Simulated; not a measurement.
KBr: single-point calculation

System: KBr (I4/mmm, 2 atoms in the cell).
Method: DFT, r2SCAN, PAW with the program's default frozen-core files, scalar-relativistic; levels at fixed fractional wave vectors of a strained or displaced cell, no spin polarisation.

The structure derives from an entry of the Crystallography Open Database. It belongs to a series of runs on one base structure; here: film at in-plane strain -0.02.

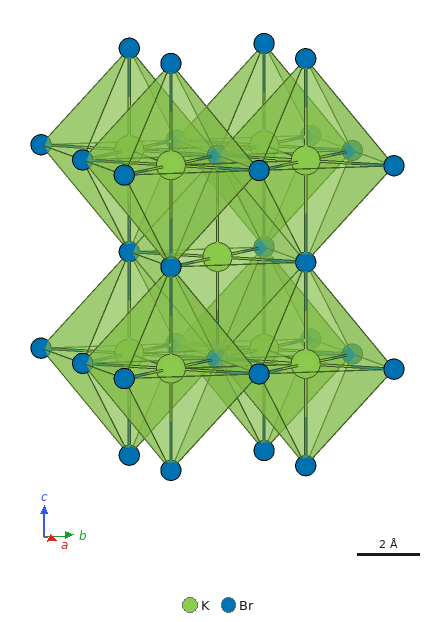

Fig. 1: The structure as given in the input (polyhedral view of the cell 2 times as large as that of the calculation, set on its symmetry axes, seen slightly off an axis; polyhedra are completed across the faces of the cell).

## The input
```yaml
crystal:
  lattice:
    - [3.2361804321, 3.2361804321, 0.0]
    - [-3.2361804321, 3.2361804321, 0.0]
    - [0.0, 3.2361804321, 3.32044054543]
  atoms:
    - { symbol: K, position: [0.0, 0.0, 0.0] }
    - { symbol: Br, position: [0.5, 0.5, 0.0] }
kpoints:
  mp_grid: { grid: [6, 6, 6] }
scf:
  occupations: { method: fixed }
  convergence: { dr2_threshold: 1.0e-10 }
hamiltonian:
  xc: r2scan
  pseudopotentials: { kind: paw }
output:
  forces: true
  stress: true
  eigenstates:
    kpoints:
      - [0.0, 0.0, 0.0]
      - [-0.5, -0.5, -0.5]
      - [-0.5, 0.5, 0.0]
      - [0.0, 0.0, -0.5]
      - [0.0, -0.5, -0.5]
      - [0.0, 0.5, 0.0]
      - [-0.5, 0.0, 0.0]
      - [-0.5, 0.0, -0.5]
  eigenvalues: true
```

Launched with:
```bash
dft run input.yaml --threads 1 --pin off --max-ram 3072MiB --backend cpu --events-out ev --progress --plain --runs-dir out
```

## What the program printed
```
Engine: dft, x86_64-unknown-linux-gnu
Pseudopotentials: kind: paw
Pseudopotential: K, paw, valence charge 9, recommended cutoff 500 eV (meta_gga), K.paw
Pseudopotential: Br, paw, valence charge 7, recommended cutoff 500 eV (meta_gga), Br.paw
Functional definition: r2SCAN
  parameter k0 = 0.174
  parameter k1 = 0.065
  parameter a1 = 4.9479
  exchange = r2scan_x(k0 = k0, k1 = k1, a1 = a1)
  correlation = r2scan_c
Crystal: 2 atoms, lattice volume = 69.549 Å³
Basis set: ecut = 500 eV, 1793 PW (Γ), exchange–correlation on 144×144×144 points (64 copies of the dense FFT grid, shifted against one another)
Bands: 12, of which v1, the nominal top of the filled ones, is band 8 counted from 1 (7 counted from 0)
Symmetry: 16 space group operations
Space group: I4/mmm (ITA 139), of the structure as read, at distance tolerance 4.1e-5 Å
k-points: 30 of 216
Non-local potential: K, projectors of the file, l = 0: 3, l = 1: 2, l = 2: 2
Non-local potential: Br, projectors of the file, l = 0: 2, l = 1: 2, l = 2: 2
PAW form: soft (Blöchl's): semilocal exchange-correlation on the pseudo side does not see the compensation charge
PAW frozen core: K, regenerated for the run's functional (the file was generated under x = pbe(κ = 0.804, μ = 0.2195149727645171), c = pbe(β = 0.06672455060314922))
PAW frozen core: Br, regenerated for the run's functional (the file was generated under x = pbe(κ = 0.804, μ = 0.2195149727645171), c = pbe(β = 0.06672455060314922))
PAW one-centre angular grid: K, 302 points (default); XC on 160 Gauss nodes
PAW one-centre angular grid: Br, 302 points (default); XC on 160 Gauss nodes
Initial density: superposition of atomic densities (neutral atoms: chi_scale 0, normalization atom), corrected by the library's trained network
Initial wavefunctions: pseudopotential atomic-orbital guess
Functional: x = r2scan, c = r2scan; τ floored in thin density (d = 2e-4 eV/Å³)
SCF iter   1: F=—  HF=-4339.290049 eV  |F-HF|=—  |Δ(HF+E_count)|=         —  Δρ=2.52e-3  dr2=3.40e-3  dr2_τ=2.52e-3  ethr=1.77e-3  ⟨swp⟩=5.4  Hψ=1993  notcnv=0  defer=55
preconditioner: auto → none  [insulator: Δε(μ)=5.246 eV  Ē_g=15.743 eV  n_scr=14 (ndim 8)  ℏωp=16.7 eV  f_vac=0.058  ε∞_Penn≈2.1]
SCF iter   2: F=—  HF=-4339.304246 eV  |F-HF|=—  |Δ(HF+E_count)|=   1.42e-2  Δρ=1.06e-3  dr2=2.73e-4  dr2_τ=6.48e-5  ethr=2.12e-5  ⟨swp⟩=3.0  Hψ=941  notcnv=0  defer=60
SCF iter   3: F=—  HF=-4339.304346 eV  |F-HF|=—  |Δ(HF+E_count)|=   1.00e-4  Δρ=4.14e-4  dr2=3.97e-5  dr2_τ=5.04e-6  ethr=1.70e-6  ⟨swp⟩=2.4  Hψ=642  notcnv=0  defer=60
SCF iter   4: F=—  HF=-4339.304370 eV  |F-HF|=—  |Δ(HF+E_count)|=   2.39e-5  Δρ=5.89e-5  dr2=7.30e-7  dr2_τ=5.32e-7  ethr=2.48e-7  ⟨swp⟩=2.0  Hψ=586  notcnv=0  defer=52
SCF iter   5: F=—  HF=-4339.304377 eV  |F-HF|=—  |Δ(HF+E_count)|=   6.28e-6  Δρ=5.79e-6  dr2=9.92e-9  dr2_τ=3.19e-9  ethr=4.56e-9  ⟨swp⟩=2.0  Hψ=558  notcnv=0  defer=3
SCF iter   6: F=-4339.304377 eV  HF=-4339.304377 eV  |F-HF|=1.55e-11  |Δ(HF+E_count)|=   2.53e-8  Δρ=3.67e-7  dr2=7.72e-11  dr2_τ=1.46e-11  ethr=1.00e-12  ⟨swp⟩=6.9  Hψ=2696  notcnv=0
SCF 1 converged in 6 iterations: F = -4339.304377 eV  dr2 = 7.72e-11
  greatest PAW one-centre occupation: 0.989 electrons in one spin orbital (limit 2), on the K atom at site 0 (counted from 0), in its partial waves of l = 0
NSCF: frozen V_eff on 8 k-points
SCF converged after 6 iterations
Free energy (F): -4339.304377 eV
Harris-Foulkes:  -4339.304377 eV  (|F-HF|=1.55e-11)
Internal energy: -4339.304377 eV  (E = F + TS)
E sigma→0 (E₀):  -4339.304377 eV
Fermi energy:    0.897986 eV
--- Per-component energies (eV) ---
  E_band       = -140.545758
  E_kinetic    = 389.348339
  E_local      = -825.282270  (includes V_loc(G=0)·N_el)
  E_nonlocal   = 82.479851
  E_hartree    = 267.042905
  E_xc         = -385.911806
  E_vxc        = -302.536769  (∫ρ·V_xc dr)
  E_paw        = -3058.001345  (= ΣΔE_a)
  E_vpaw       = -35.718543  (= ΣTr[D̂ρ^β])
  E_aug_tail   = -0.000002  (compensation charges beyond the density's cutoff)
  E_vtau       = 17.077723  (kinetic-family band-sum trace: ∫τ·v_τ [+ j·A + Jᵃ·Aᵃ] dr)
  E_ewald      = -808.625669
  E_core_change = -0.354379  (= ΣΔE_core)
  E_smearing   = -0.000000  (= −TS)
  E_closure    = 0.000000  (closes the sum)
  Σ components = -4339.304377   (vs F -4339.304377, Δ=0.00e0)
--- Forces (eV/Å), atoms counted from 1 ---
  atom   1  K     -0.00000000     0.00000000     0.00000000
  atom   2  Br     0.00000000    -0.00000000    -0.00000000
  max |Σ_I F_I| component: 1.04e-29 eV/Å
--- Stress (GPa, compression-positive) ---
        1.018214      -0.000000       0.000000
       -0.000000       1.018214      -0.000000
        0.000000      -0.000000       0.006385
  P = ⅓ Tr σ = 0.6809 GPa (6.809 kbar)
--- Band table (eV; the first three rows and the last of 30) ---
  k-point 0: bands = ["-27.8492", "-11.8668", "-10.5597", "-10.5582", "-10.5582", "0.8795", "0.8980", "0.8980", "6.0622", "9.0211", "9.1843", "9.1843"]
  k-point 1: bands = ["-27.8471", "-11.8958", "-10.5675", "-10.5675", "-10.5030", "0.4324", "0.8147", "0.8147", "6.8984", "8.3771", "9.8858", "9.8858"]
  k-point 2: bands = ["-27.8431", "-11.8477", "-10.5863", "-10.5863", "-10.5475", "0.0331", "0.6763", "0.6763", "7.5480", "8.3118", "10.8334", "11.2548"]
  k-point 29: bands = ["-27.8402", "-11.8114", "-10.6484", "-10.6194", "-10.5141", "0.1565", "0.4117", "0.4151", "7.9577", "9.7855", "9.8174", "11.1549"]
```

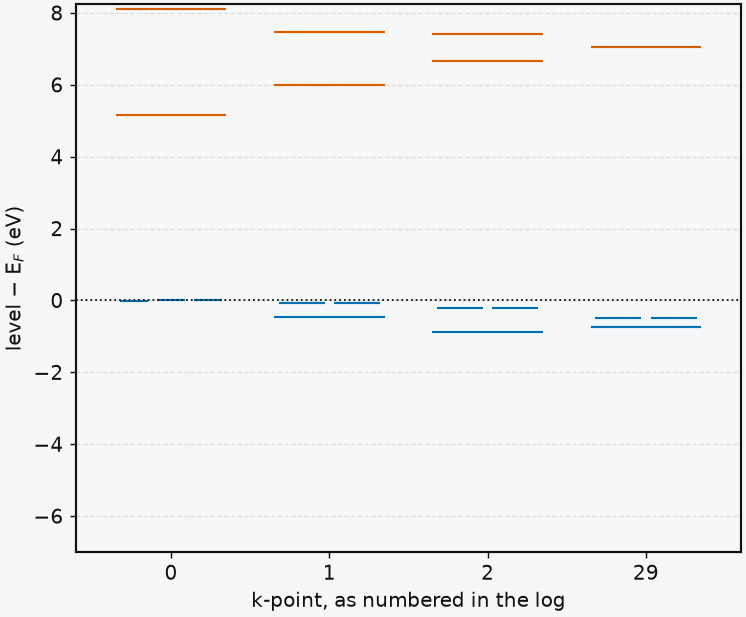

Fig. 2: Kohn–Sham levels near the Fermi level (dotted) at the few k-points that the log prints; levels within 0.02 eV of each other stand side by side. Among these points the highest filled and lowest empty levels are 5.16 eV apart, which is the gap on the mesh.

## Key numbers

- outcome: converged
- space group (tolerance 0.01 Å): I4/mmm (139)
- electrons treated: 16
- free energy: −4339.3044 eV
- Fermi energy: 0.898 eV
- gap on the k-point mesh: 5.16 eV
- pressure: 0.68 GPa
- largest force (length of the vector): under 0.001 eV/Å
- hardware: 1 thread of Intel Xeon @ 2.90GHz (Ice Lake), 64 GiB of memory available, shared host
- wall time: 4.5 s
- peak memory: 0.55 GiB
